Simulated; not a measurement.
Run report: Al₉C, geometry relaxation (part 1 of 2)

The run: geometry relaxation of Al₉C (slab, 10 atoms in the cell). Method and program: DFT LDA, scalar-relativistic, plane waves, PAW, no spin polarisation.

The structure derives from a Materials Project entry. The input holds or restrains some coordinates. Forces given for the steps count only the free coordinates.

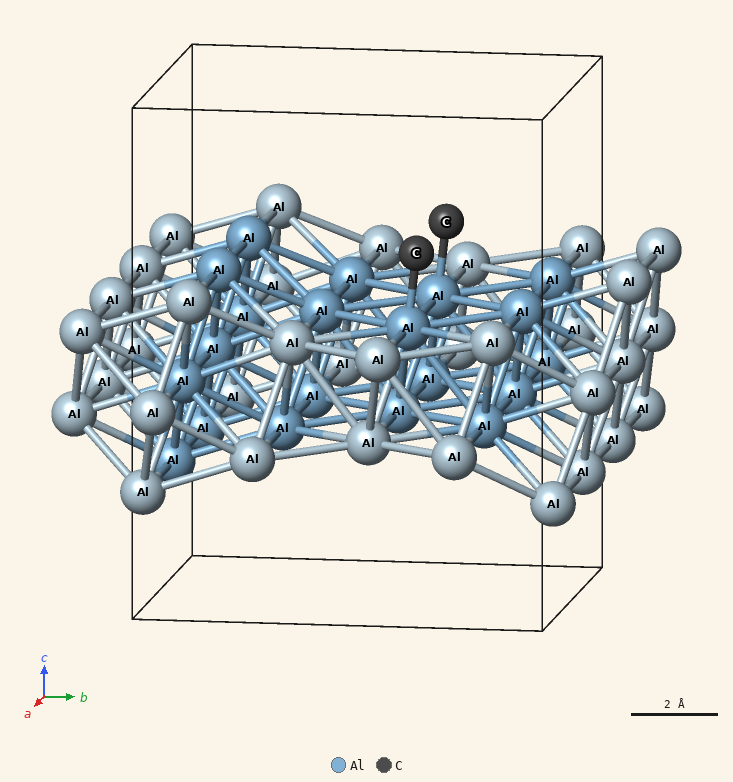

Fig. 1: The starting structure (ball-and-stick view of the 2 × 1 repeat of the cell, with the vacuum cut short, seen slightly off an axis; neighbours outside the cell are drawn fainter). An atom can appear more than once, as a periodic image.

Input:
```yaml
crystal:
  lattice:
    - [2.8145688077, 0.0, 0.0]
    - [-1.4072844038, 9.5638121907, 0.0]
    - [0.0, 0.0, 20.2131796324]
  atoms:
    - { symbol: Al, position: [0.5324782732, 0.0649565463, 0.1978906868] }
    - { symbol: Al, position: [0.671010887, 0.342021774, 0.2464768408] }
    - { symbol: Al, position: [0.2987174098, 0.5974348195, 0.2561940715] }
    - { symbol: Al, position: [0.9264239325, 0.852847865, 0.2659113023] }
    - { symbol: Al, position: [0.0641063182, 0.1277752554, 0.3147099093] }
    - { symbol: Al, position: [0.2001412467, 0.4041316573, 0.3697860201] }
    - { symbol: Al, position: [0.8288276907, 0.659366965, 0.3773128599] }
    - { symbol: Al, position: [0.4528647851, 0.911110547, 0.3861247138] }
    - { symbol: Al, position: [0.5927282718, 0.1815329162, 0.4310642754] }
    - { symbol: C, position: [0.8427282718, 0.6815329162, 0.4680567241] }
basis:
  ecutwfc: 420
kpoints:
  mp_grid: { grid: [10, 3, 1] }
hamiltonian:
  xc: lda
scf:
  occupations: { method: gaussian, width: 0.1 }
output:
  forces: true
  eigenvalues: true
relax:
  adjacent_minimum: "off"
  f_tol: 0.025
  max_steps: 16
  constraints: [{ sites: [0, 1, 2, 3, 4, 5, 6, 7, 8] }, { sites: [9], fix: xy }]
efield:
  axis: 3
  dipole_correction: true
  ramp_width: 0.04
```

Machine: 1 thread of AMD EPYC (Zen 5), 32 GiB of memory available, shared host.

Launch command:
```bash
dft run input.yaml --threads 1 --pin off --max-ram 3072MiB --backend cpu --events-out ev --progress --plain --runs-dir out
```

Log:
```
Engine: dft, x86_64-unknown-linux-gnu
Pseudopotentials: kind: paw
Pseudopotential: Al, paw, valence charge 3, recommended cutoff 420 eV (normal), Al.paw
Pseudopotential: C, paw, valence charge 4, recommended cutoff 420 eV (normal), C.paw
Functional definition: SPW92
  exchange = slater_x
  correlation = pw_c
Crystal: 10 atoms, lattice volume = 544.099 Å³
Basis set: ecut = 420 eV, 10649 PW (Γ)
Bands: 26, of which v1, the nominal top of the filled ones, is band 16 counted from 1 (15 counted from 0)
Symmetry: 1 space group operations
Space group: P1 (ITA 1), of the structure as read, at distance tolerance 8.2e-5 Å
k-points: 16 of 30 (time reversal used)
Non-local potential: Al, projectors of the file, l = 0: 2, l = 1: 2, l = 2: 1
Non-local potential: C, projectors of the file, l = 0: 2, l = 1: 2, l = 2: 1
PAW form: soft (Blöchl's): semilocal exchange-correlation on the pseudo side does not see the compensation charge
PAW frozen core: Al, regenerated for the run's functional, and the local potential with it (the file was generated under x = pbe(κ = 0.804, μ = 0.2195149727645171), c = pbe(β = 0.06672455060314922))
PAW frozen core: C, regenerated for the run's functional, and the local potential with it (the file was generated under x = pbe(κ = 0.804, μ = 0.2195149727645171), c = pbe(β = 0.06672455060314922))
PAW one-centre angular grid: Al, 110 points (default); XC on 64 Gauss nodes
PAW one-centre angular grid: C, 110 points (default); XC on 64 Gauss nodes
Initial density: superposition of atomic densities (neutral atoms: chi_scale 0, normalization atom), corrected by the library's trained network
Initial wavefunctions: pseudopotential atomic-orbital guess
Functional: x = slater, c = lda
SCF iter   1: F=—  HF=-4849.944825 eV  |F-HF|=—  |Δ(HF+E_count)|=         —  Δρ=3.43e-3  dr2=3.96e-1  ethr=1.77e-3  p=-0.228 e·Å  D=-7.59e-2 V/Å  ΔV_dip=1.53 eV  dr2_dipole=1.12e-1  V_vac-E_F(+/−)=5.66/4.13 eV  ⟨swp⟩=11.1  Hψ=3025  notcnv=0
efield: sawtooth ramp at fractional position 0.8130 (placed from the atoms, in the widest stretch of the axis that holds none; the zero of the levels goes with the place), width 0.0400; the density the first Hamiltonian is built on has a dipole p = -0.228 e·Å; the dipole correction subtracts the counter field D = -7.59e-2 V/Å, which shifts the + side's vacuum level by +1.53 eV against the − side's; the planar-averaged density in the ramp window peaks in size at 1.7e-5 e/Å³
preconditioner: auto → LDOS  [metal: Δε(μ)=0.017 eV  Ē_g=6.124 eV  σ=0.100 eV  W_gap=0.10  n_scr=46 (ndim 8)  ℏωp=8.9 eV  f_vac=0.561  D(μ)=5.69/eV (n_scr^D=28)  β→1.0]
SCF iter   2: F=—  HF=-4849.909729 eV  |F-HF|=—  |Δ(HF+E_count)|=   3.51e-2  Δρ=1.26e-3  dr2=1.55e-2  ethr=1.28e-3  p=-0.210 e·Å  D=-6.98e-2 V/Å  ΔV_dip=1.41 eV  dr2_dipole=5.02e-4  V_vac-E_F(+/−)=5.73/4.32 eV  ⟨swp⟩=1.1  Hψ=550  notcnv=0  defer=21
SCF iter   3: F=—  HF=-4849.909829 eV  |F-HF|=—  |Δ(HF+E_count)|=   1.00e-4  Δρ=7.09e-4  dr2=1.22e-2  ethr=5.01e-5  p=-0.211 e·Å  D=-7.01e-2 V/Å  ΔV_dip=1.42 eV  dr2_dipole=1.78e-3  V_vac-E_F(+/−)=5.76/4.34 eV  ⟨swp⟩=2.3  Hψ=616  notcnv=0  defer=29
SCF iter   4: F=—  HF=-4849.908623 eV  |F-HF|=—  |Δ(HF+E_count)|=   1.21e-3  Δρ=1.82e-4  dr2=3.89e-4  ethr=3.92e-5  p=-0.211 e·Å  D=-7.03e-2 V/Å  ΔV_dip=1.42 eV  dr2_dipole=4.39e-5  V_vac-E_F(+/−)=5.77/4.35 eV  ⟨swp⟩=2.1  Hψ=531  notcnv=0  defer=29
SCF iter   5: F=—  HF=-4849.908662 eV  |F-HF|=—  |Δ(HF+E_count)|=   3.87e-5  Δρ=6.44e-5  dr2=6.66e-5  ethr=1.25e-6  p=-0.211 e·Å  D=-7.03e-2 V/Å  ΔV_dip=1.42 eV  dr2_dipole=3.29e-6  V_vac-E_F(+/−)=5.77/4.35 eV  ⟨swp⟩=2.6  Hψ=659  notcnv=0  defer=29
SCF iter   6: F=-4849.908661 eV  HF=-4849.908661 eV  |F-HF|=3.48e-7  |Δ(HF+E_count)|=   9.58e-7  Δρ=2.44e-5  dr2=5.32e-6  ethr=5.04e-8  p=-0.212 e·Å  D=-7.04e-2 V/Å  ΔV_dip=1.42 eV  dr2_dipole=3.66e-8  V_vac-E_F(+/−)=5.77/4.35 eV  ⟨swp⟩=16.5  Hψ=2688  notcnv=0
SCF 1 converged in 6 iterations: F = -4849.908661 eV  dr2 = 5.32e-6
  greatest PAW one-centre occupation: 0.736 electrons in one spin orbital (limit 2), on the C atom at site 9 (counted from 0), in its partial waves of l = 0
relax step   1: F+E_penalty+E_count = -4849.90866056 eV  Δ(F+E_penalty+E_count) = +0.000e0 eV  max|allowed force component| = 1.009e0 eV/Å  Δτ_max = 0.0000 Å  (6 SCF iters, dr2 threshold 1.56e-5 eV, accepted)
Initial density: handed on by an earlier stage of this run
Initial wavefunctions: those handed on with the density
iter 1 solved again at ethr=2.96e-4 eV; its pass at ethr=3.10e-3 eV (dr2=9.18e-2 eV) is discarded
SCF iter   1: F=—  HF=-4849.934339 eV  |F-HF|=—  |Δ(HF+E_count)|=         —  Δρ=1.96e-3  dr2=9.08e-2  ethr=2.96e-4  p=-0.212 e·Å  D=-7.04e-2 V/Å  ΔV_dip=1.42 eV  dr2_dipole=1.44e-2  V_vac-E_F(+/−)=5.75/4.32 eV  ⟨swp⟩=1.0  Hψ=1227  notcnv=0  defer=31
efield: sawtooth ramp at fractional position 0.8130 (handed on by an earlier solve), width 0.0400; the density the first Hamiltonian is built on has a dipole p = -0.212 e·Å; the dipole correction subtracts the counter field D = -7.04e-2 V/Å, which shifts the + side's vacuum level by +1.42 eV against the − side's; the planar-averaged density in the ramp window peaks in size at 3.0e-7 e/Å³
preconditioner: auto → LDOS  [metal: Δε(μ)=0.063 eV  Ē_g=6.110 eV  σ=0.100 eV  W_gap=0.34  n_scr=46 (ndim 8)  ℏωp=8.9 eV  f_vac=0.558  D(μ)=5.58/eV (n_scr^D=28)  β→1.0]
SCF iter   2: F=—  HF=-4849.929917 eV  |F-HF|=—  |Δ(HF+E_count)|=   4.42e-3  Δρ=4.09e-4  dr2=1.40e-3  ethr=2.93e-4  p=-0.209 e·Å  D=-6.96e-2 V/Å  ΔV_dip=1.41 eV  dr2_dipole=7.40e-6  V_vac-E_F(+/−)=5.76/4.35 eV  ⟨swp⟩=1.0  Hψ=357  notcnv=0  defer=31
SCF iter   3: F=—  HF=-4849.929923 eV  |F-HF|=—  |Δ(HF+E_count)|=   6.40e-6  Δρ=2.53e-4  dr2=1.13e-3  ethr=4.53e-6  p=-0.210 e·Å  D=-6.99e-2 V/Å  ΔV_dip=1.41 eV  dr2_dipole=5.14e-5  V_vac-E_F(+/−)=5.76/4.35 eV  ⟨swp⟩=2.5  Hψ=719  notcnv=0  defer=31
SCF iter   4: F=—  HF=-4849.929797 eV  |F-HF|=—  |Δ(HF+E_count)|=   1.27e-4  Δρ=5.31e-5  dr2=2.97e-5  ethr=3.65e-6  p=-0.211 e·Å  D=-7.01e-2 V/Å  ΔV_dip=1.42 eV  dr2_dipole=2.97e-7  V_vac-E_F(+/−)=5.77/4.35 eV  ⟨swp⟩=2.2  Hψ=540  notcnv=0  defer=31
SCF iter   5: F=-4849.929805 eV  HF=-4849.929805 eV  |F-HF|=3.94e-7  |Δ(HF+E_count)|=   8.28e-6  Δρ=1.55e-5  dr2=2.12e-6  ethr=9.57e-8  p=-0.211 e·Å  D=-7.02e-2 V/Å  ΔV_dip=1.42 eV  dr2_dipole=1.73e-10  V_vac-E_F(+/−)=5.77/4.35 eV  ⟨swp⟩=11.9  Hψ=2287  notcnv=0
SCF 2 converged in 5 iterations: F = -4849.929805 eV  dr2 = 2.12e-6
relax step   2: F+E_penalty+E_count = -4849.92980546 eV  Δ(F+E_penalty+E_count) = -2.114e-2 eV  max|allowed force component| = 5.296e-1 eV/Å  Δτ_max = 0.0277 Å  (5 SCF iters, dr2 threshold 6.37e-5 eV, accepted)
iter 1 solved again at ethr=3.67e-4 eV; its pass at ethr=3.10e-3 eV (dr2=1.14e-1 eV) is discarded
SCF iter   1: F=—  HF=-4849.944354 eV  |F-HF|=—  |Δ(HF+E_count)|=         —  Δρ=2.23e-3  dr2=1.12e-1  ethr=3.67e-4  p=-0.211 e·Å  D=-7.02e-2 V/Å  ΔV_dip=1.42 eV  dr2_dipole=1.82e-2  V_vac-E_F(+/−)=5.74/4.32 eV  ⟨swp⟩=1.0  Hψ=1239  notcnv=0  defer=42
efield: sawtooth ramp at fractional position 0.8130 (handed on by an earlier solve), width 0.0400; the density the first Hamiltonian is built on has a dipole p = -0.211 e·Å; the dipole correction subtracts the counter field D = -7.02e-2 V/Å, which shifts the + side's vacuum level by +1.42 eV against the − side's; the planar-averaged density in the ramp window peaks in size at 2.6e-7 e/Å³
preconditioner: auto → LDOS  [metal: Δε(μ)=0.070 eV  Ē_g=6.101 eV  σ=0.100 eV  W_gap=0.37  n_scr=46 (ndim 8)  ℏωp=8.9 eV  f_vac=0.558  D(μ)=5.39/eV (n_scr^D=24)  β→1.0]
SCF iter   2: F=—  HF=-4849.938867 eV  |F-HF|=—  |Δ(HF+E_count)|=   5.49e-3  Δρ=5.19e-4  dr2=1.87e-3  ethr=3.63e-4  p=-0.208 e·Å  D=-6.91e-2 V/Å  ΔV_dip=1.40 eV  dr2_dipole=1.12e-5  V_vac-E_F(+/−)=5.75/4.35 eV  ⟨swp⟩=1.1  Hψ=358  notcnv=0  defer=42
SCF iter   3: F=—  HF=-4849.938836 eV  |F-HF|=—  |Δ(HF+E_count)|=   3.12e-5  Δρ=2.99e-4  dr2=1.59e-3  ethr=6.02e-6  p=-0.209 e·Å  D=-6.97e-2 V/Å  ΔV_dip=1.41 eV  dr2_dipole=1.06e-4  V_vac-E_F(+/−)=5.76/4.35 eV  ⟨swp⟩=2.2  Hψ=659  notcnv=0  defer=42
SCF iter   4: F=—  HF=-4849.938681 eV  |F-HF|=—  |Δ(HF+E_count)|=   1.55e-4  Δρ=6.36e-5  dr2=4.15e-5  ethr=5.13e-6  p=-0.210 e·Å  D=-6.98e-2 V/Å  ΔV_dip=1.41 eV  dr2_dipole=5.54e-7  V_vac-E_F(+/−)=5.76/4.35 eV  ⟨swp⟩=1.7  Hψ=481  notcnv=0  defer=42
SCF iter   5: F=-4849.938694 eV  HF=-4849.938693 eV  |F-HF|=9.96e-7  |Δ(HF+E_count)|=   1.25e-5  Δρ=1.75e-5  dr2=2.39e-6  ethr=5.65e-8  p=-0.210 e·Å  D=-7.00e-2 V/Å  ΔV_dip=1.41 eV  dr2_dipole=2.09e-10  V_vac-E_F(+/−)=5.76/4.35 eV  ⟨swp⟩=12.9  Hψ=2580  notcnv=0
SCF 3 converged in 5 iterations: F = -4849.938694 eV  dr2 = 2.39e-6
relax step   3: F+E_penalty+E_count = -4849.93869411 eV  Δ(F+E_penalty+E_count) = -8.889e-3 eV  max|allowed force component| = 3.359e-2 eV/Å  Δτ_max = 0.0322 Å  (5 SCF iters, dr2 threshold 1.75e-5 eV, accepted)
SCF iter   1: F=—  HF=-4849.938727 eV  |F-HF|=—  |Δ(HF+E_count)|=         —  Δρ=1.66e-4  dr2=5.97e-4  ethr=1.89e-5  p=-0.210 e·Å  D=-7.00e-2 V/Å  ΔV_dip=1.41 eV  dr2_dipole=9.38e-5  V_vac-E_F(+/−)=5.76/4.35 eV  ⟨swp⟩=1.0  Hψ=672  notcnv=0
efield: sawtooth ramp at fractional position 0.8130 (handed on by an earlier solve), width 0.0400; the density the first Hamiltonian is built on has a dipole p = -0.210 e·Å; the dipole correction subtracts the counter field D = -7.00e-2 V/Å, which shifts the + side's vacuum level by +1.41 eV against the − side's; the planar-averaged density in the ramp window peaks in size at 3.5e-7 e/Å³
preconditioner: auto → LDOS  [metal: Δε(μ)=0.050 eV  Ē_g=6.102 eV  σ=0.100 eV  W_gap=0.28  n_scr=46 (ndim 8)  ℏωp=8.9 eV  f_vac=0.558  D(μ)=5.51/eV (n_scr^D=28)  β→1.0]
SCF iter   2: F=—  HF=-4849.938692 eV  |F-HF|=—  |Δ(HF+E_count)|=   3.50e-5  Δρ=3.96e-5  dr2=1.17e-5  ethr=1.93e-6  p=-0.210 e·Å  D=-7.00e-2 V/Å  ΔV_dip=1.41 eV  dr2_dipole=1.55e-8  V_vac-E_F(+/−)=5.76/4.35 eV  ⟨swp⟩=1.0  Hψ=544  notcnv=0
SCF iter   3: F=—  HF=-4849.938734 eV  |F-HF|=—  |Δ(HF+E_count)|=   4.21e-5  Δρ=2.74e-5  dr2=1.28e-5  ethr=3.78e-8  p=-0.211 e·Å  D=-7.00e-2 V/Å  ΔV_dip=1.42 eV  dr2_dipole=9.43e-7  V_vac-E_F(+/−)=5.76/4.35 eV  ⟨swp⟩=2.1  Hψ=620  notcnv=0
SCF iter   4: F=—  HF=-4849.938733 eV  |F-HF|=—  |Δ(HF+E_count)|=   8.13e-7  Δρ=5.63e-6  dr2=4.10e-7  ethr=3.78e-8  p=-0.211 e·Å  D=-7.00e-2 V/Å  ΔV_dip=1.42 eV  dr2_dipole=1.08e-8  V_vac-E_F(+/−)=5.76/4.35 eV  ⟨swp⟩=2.1  Hψ=476  notcnv=0
SCF iter   5: F=-4849.938734 eV  HF=-4849.938734 eV  |F-HF|=1.76e-8  |Δ(HF+E_count)|=   2.55e-7  Δρ=1.61e-6  dr2=2.60e-8  ethr=3.23e-10  p=-0.211 e·Å  D=-7.00e-2 V/Å  ΔV_dip=1.42 eV  dr2_dipole=1.00e-10  V_vac-E_F(+/−)=5.76/4.35 eV  ⟨swp⟩=9.4  Hψ=1973  notcnv=0
SCF 4 converged in 5 iterations: F = -4849.938734 eV  dr2 = 2.60e-8
relax step   4: F+E_penalty+E_count = -4849.93873352 eV  Δ(F+E_penalty+E_count) = -3.941e-5 eV  max|allowed force component| = 1.303e-4 eV/Å  Δτ_max = 0.0023 Å  (5 SCF iters, accepted)
```

Timing: the LDA relaxation behind this (10 atoms in its input) took 28 s on one thread of AMD EPYC 9R45 (Zen 5). The machine was shared, so the time is rough. The program was a development build.
